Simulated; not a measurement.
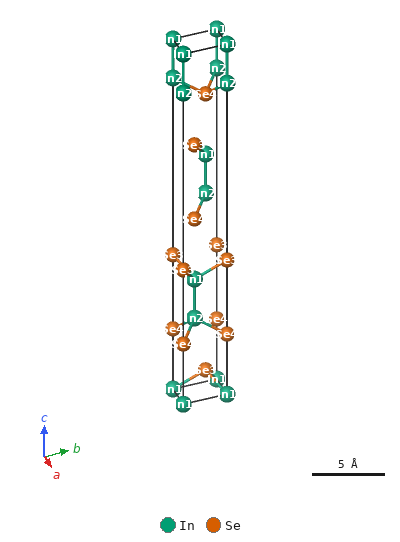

The structure (ball-and-stick view of the cell 3 times as large as that of the calculation, set on its symmetry axes, seen slightly off an axis; atoms are numbered from 1 in the order of the input). Near neighbours in the crystal (not all of them lie inside the picture): In has 1 In at 2.82 Å and 3 Se at 2.63 to 2.64 Å; Se has 3 In at 2.63 to 2.64 Å.

**Run report: InSe, single-point calculation**

System: InSe (R3m, 4 atoms in the cell).
Method: DFT PBE+D3(BJ), scalar-relativistic, plane waves, PAW, no spin polarisation.

The structure derives from an entry of the Crystallography Open Database. Figures and captions count atoms from 1; the log counts them from 0 in places.

### The input
```yaml
crystal:
  lattice:
    - [2.0, 1.1547005384, 8.44]
    - [-2.0, 1.1547005384, 8.44]
    - [0.0, -2.3094010768, 8.44]
  atoms:
    - { symbol: In, position: [0.0, 0.0, 0.0] }
    - { symbol: In, position: [0.1114, 0.1114, 0.1114] }
    - { symbol: Se, position: [0.6165, 0.6165, 0.6165] }
    - { symbol: Se, position: [0.8281, 0.8281, 0.8281] }
basis:
  ecutwfc: 420
kpoints:
  mp_grid: { grid: [6, 6, 6] }
hamiltonian:
  xc: pbe
  dispersion: d3bj
scf:
  occupations: { method: gaussian, width: 0.1 }
output:
  forces: true
  stress: true
  eigenvalues: true
```

Command:
```bash
dft run input.yaml --threads 1 --pin off --max-ram 2560MiB --backend cpu --events-out ev --progress --plain --runs-dir out
```

### What the program printed
```
basis.fft_grid_basis auto: the FFT boxes are laid along the combinations [[1, 0, -1], [0, 1, -1], [0, 0, 1]] of the cell's own vectors, 4.000, 4.000 and 8.750 Å long. The dense box has 27×27×60 points. Along the cell's own vectors, as sized, it would have 60×60×60, 4.94 times as many. Of the 6 symmetry operations that the crystal satisfies within crystal.symmetry.tolerance (time reversal apart; of a slab, those that keep its plane) the dense box along the cell's own vectors carries 6, and the one as laid loses 4 of those. basis.fft_grid_basis: typed keeps the cell's own vectors: state it where this run's energies or levels are differenced outside the engine with another run's, or held beside a run that keeps those vectors.
Engine: dft, x86_64-unknown-linux-gnu
Pseudopotentials: kind: paw
Pseudopotential: In, paw, valence charge 13, recommended cutoff 420 eV (normal), In.paw
Pseudopotential: Se, paw, valence charge 16, recommended cutoff 420 eV (normal), Se.paw
Functional definition: PBE
  parameter kappa = 0.804
  parameter beta = 0.06672455060314922
  exchange = pbe_x(kappa = kappa, mu = beta*pi^2/3)
  correlation = pbe_c(beta = beta)
Crystal: 4 atoms, lattice volume = 116.948 Å³
Basis set: ecut = 420 eV, 2309 PW (Γ), FFT grids on a1−a3, a2−a3, a3, exchange–correlation on 54×54×120 points (8 copies of the dense FFT grid, shifted against one another)
Bands: 35, of which v1, the nominal top of the filled ones, is band 29 counted from 1 (28 counted from 0)
Symmetry: 6 space group operations
Space group: R3m (ITA 160), of the structure as read, at distance tolerance 4.9e-5 Å
k-points: 32 of 216 (time reversal used)
Non-local potential: In, projectors of the file, l = 0: 2, l = 1: 2, l = 2: 2, l = 3: 2
Non-local potential: Se, projectors of the file, l = 0: 2, l = 1: 2, l = 2: 3, l = 3: 1
PAW form: soft (Blöchl's): semilocal exchange-correlation on the pseudo side does not see the compensation charge
PAW one-centre angular grid: In, 590 points (default); XC on 64 Gauss nodes
PAW one-centre angular grid: Se, 590 points (default); XC on 64 Gauss nodes
Initial density: superposition of atomic densities (neutral atoms: chi_scale 0, normalization atom), corrected by the library's trained network
Initial wavefunctions: pseudopotential atomic-orbital guess
Functional: x = pbe(κ = 0.804, μ = 0.2195149727645171), c = pbe(β = 0.06672455060314922)
SCF iter   1: F=—  HF=-22137.064101 eV  |F-HF|=—  |Δ(HF+E_count)|=         —  Δρ=1.65e-3  dr2=9.98e-3  ethr=1.77e-3  ⟨swp⟩=6.5  Hψ=4541  notcnv=0
preconditioner: auto → Resta (q_TF=auto, 2.427 Å⁻¹)  ε∞=3.3  [insulator: Δε(μ)=0.436 eV  Ē_g=13.996 eV  σ=0.100 eV  W_gap=1.00  n_scr=30 (ndim 8)  ℏωp=21.2 eV  f_vac=0.086  D(μ)=0.00/eV (n_scr^D=0)  ε∞_Penn≈3.3]
SCF iter   2: F=—  HF=-22137.059930 eV  |F-HF|=—  |Δ(HF+E_count)|=   4.17e-3  Δρ=7.73e-4  dr2=5.92e-4  ethr=1.72e-5  ⟨swp⟩=2.0  Hψ=1796  notcnv=0
SCF iter   3: F=—  HF=-22137.059953 eV  |F-HF|=—  |Δ(HF+E_count)|=   2.29e-5  Δρ=3.76e-4  dr2=1.50e-4  ethr=1.02e-6  ⟨swp⟩=2.0  Hψ=1675  notcnv=0
automatic band count: iteration 3 solves 34 bands in place of 35: the levels show a gap, and the empty bands left out lie too high to hold charge; the band table lists the bands solved (type scf.n_extra_bands for more)
SCF iter   4: F=—  HF=-22137.060049 eV  |F-HF|=—  |Δ(HF+E_count)|=   9.65e-5  Δρ=8.78e-5  dr2=1.05e-5  ethr=2.58e-7  ⟨swp⟩=2.0  Hψ=1691  notcnv=0
SCF iter   5: F=—  HF=-22137.060045 eV  |F-HF|=—  |Δ(HF+E_count)|=   4.06e-6  Δρ=2.24e-5  dr2=1.24e-6  ethr=1.81e-8  ⟨swp⟩=2.0  Hψ=2012  notcnv=0
SCF iter   6: F=—  HF=-22137.060046 eV  |F-HF|=—  |Δ(HF+E_count)|=   5.65e-7  Δρ=8.92e-6  dr2=1.27e-7  ethr=2.14e-9  ⟨swp⟩=2.0  Hψ=2012  notcnv=0
SCF iter   7: F=-22137.060046 eV  HF=-22137.060046 eV  |F-HF|=7.09e-9  |Δ(HF+E_count)|=   1.97e-7  Δρ=1.97e-6  dr2=5.26e-9  ethr=1.72e-10  ⟨swp⟩=5.5  Hψ=4037  notcnv=0
SCF 1 converged in 7 iterations: F = -22137.060046 eV  dr2 = 5.26e-9
  greatest PAW one-centre occupation: 1.000 electrons in one spin orbital (limit 2), on the Se atom at site 3 (counted from 0), in its partial waves of l = 2
SCF converged after 7 iterations
Free energy (F): -22137.060046 eV
Harris-Foulkes:  -22137.060046 eV  (|F-HF|=7.09e-9)
Internal energy: -22137.060042 eV  (E = F + TS)
E sigma→0 (E₀):  -22137.060044 eV
Entropy (-TS):   -0.000004 eV (-0.001 meV/atom)
Fermi energy:    7.501514 eV
--- Per-component energies (eV) ---
  E_band       = -912.607079
  E_kinetic    = 723.488141
  E_local      = -7917.679921  (includes V_loc(G=0)·N_el)
  E_nonlocal   = -457.105991
  E_hartree    = 3651.406523
  E_xc         = -639.052896
  E_vxc        = -394.948698  (∫ρ·V_xc dr)
  E_paw        = -12132.712337  (= ΣΔE_a)
  E_vpaw       = -169.173564  (= ΣTr[D̂ρ^β])
  E_aug_tail   = -0.001156  (compensation charges beyond the density's cutoff)
  E_ewald      = -5364.203816
  E_disp       = -1.198589  (pairwise vdW)
  E_smearing   = -0.000004  (= −TS)
  E_closure    = 0.000000  (closes the sum)
  Σ components = -22137.060046   (vs F -22137.060046, Δ=0.00e0)
--- Forces (eV/Å), atoms counted from 1 ---
  atom   1  In     0.00000000    -0.00000000     0.35675352
  atom   2  In     0.00000000     0.00000000    -0.36917557
  atom   3  Se     0.00000000     0.00000000    -0.26029541
  atom   4  Se     0.00000000    -0.00000000     0.27272697
  max |Σ_I F_I| component: 9.52e-6 eV/Å
--- Stress (GPa, compression-positive) ---
        1.443707       0.000000      -0.000000
        0.000000       1.443707      -0.000000
        0.000000      -0.000000       0.067819
  P = ⅓ Tr σ = 0.9851 GPa (9.851 kbar)
--- Band table (eV; the first three rows and the last of 32) ---
  k-point 0: bands = ["-40.1822", "-40.1822", "-40.1744", "-40.1744", "-40.1538", "-40.1538", "-40.1475", "-40.1475", "-40.1431", "-40.1373", "-7.4968", "-7.3272", "-7.3272", "-7.2549", "-7.2549", "-7.2320", "-7.2320", "-7.0652", "-7.0652", "-7.0622", "-6.2755", "-5.8759", "0.9895", "3.8425", "5.7721", "5.9777", "5.9777", "6.0706", "6.0706", "8.9790", "9.3892", "11.6845", "11.6845", "12.4653"]
  k-point 1: bands = ["-40.1822", "-40.1822", "-40.1744", "-40.1743", "-40.1538", "-40.1538", "-40.1475", "-40.1475", "-40.1430", "-40.1373", "-7.5135", "-7.4078", "-7.3622", "-7.3217", "-7.2391", "-7.2356", "-7.2194", "-7.1063", "-7.0674", "-6.9855", "-5.9771", "-5.6255", "1.1757", "3.3548", "4.5663", "5.4332", "5.6568", "5.7901", "6.2325", "9.4214", "10.0418", "11.0183", "11.8391", "11.9204"]
  k-point 2: bands = ["-40.1822", "-40.1820", "-40.1743", "-40.1741", "-40.1538", "-40.1538", "-40.1475", "-40.1475", "-40.1430", "-40.1372", "-7.6156", "-7.5094", "-7.4322", "-7.3184", "-7.2533", "-7.1976", "-7.1857", "-7.1249", "-7.0708", "-6.9277", "-5.3634", "-5.1083", "1.2260", "2.2343", "3.4642", "5.1543", "5.1615", "5.2782", "6.0918", "8.8303", "9.3237", "11.0487", "11.5160", "12.0985"]
  k-point 31: bands = ["-40.1822", "-40.1822", "-40.1744", "-40.1744", "-40.1538", "-40.1538", "-40.1475", "-40.1475", "-40.1431", "-40.1373", "-7.4965", "-7.3274", "-7.3274", "-7.2547", "-7.2547", "-7.2320", "-7.2320", "-7.0710", "-7.0651", "-7.0651", "-6.1335", "-6.0251", "1.3379", "2.9486", "5.9098", "5.9098", "6.1448", "6.1448", "7.2806", "7.7225", "9.4502", "11.6022", "11.6022", "12.9034"]
```

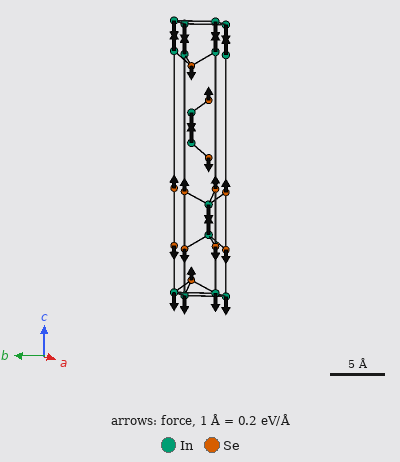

Forces on the atoms as black arrows (ball-and-stick view of the cell 3 times as large as that of the calculation, set on its symmetry axes, seen at an oblique angle). The largest act on In2 (0.37 eV/Å); In1 (0.36 eV/Å); Se4 (0.27 eV/Å); Se3 (0.26 eV/Å). Atoms are counted from 1 in the order of the input and aren't labelled in the picture. The geometry is not a stationary point of this energy.

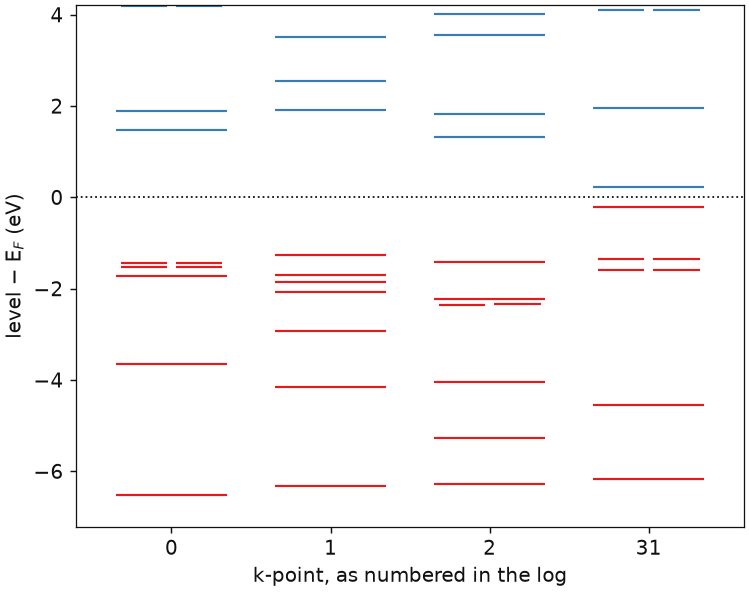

Kohn–Sham levels near the Fermi level (dotted) at the few k-points that the log prints; levels within 0.02 eV of each other stand side by side. Among these points the highest filled and lowest empty levels are 0.44 eV apart, which is the gap on the mesh.

### Summary

```csv
quantity,value
outcome,converged
space group (tolerance 0.01 Å),R3m (160)
electrons treated,58
free energy,−22137.0600 eV
Fermi energy,7.502 eV
gap on the k-point mesh,0.44 eV
pressure,0.99 GPa
largest force (length of the vector),0.369 eV/Å
hardware,"1 thread of Intel Xeon @ 2.70GHz, 189 GiB of memory available, shared host"
wall time,14 s
peak memory,0.41 GiB
```
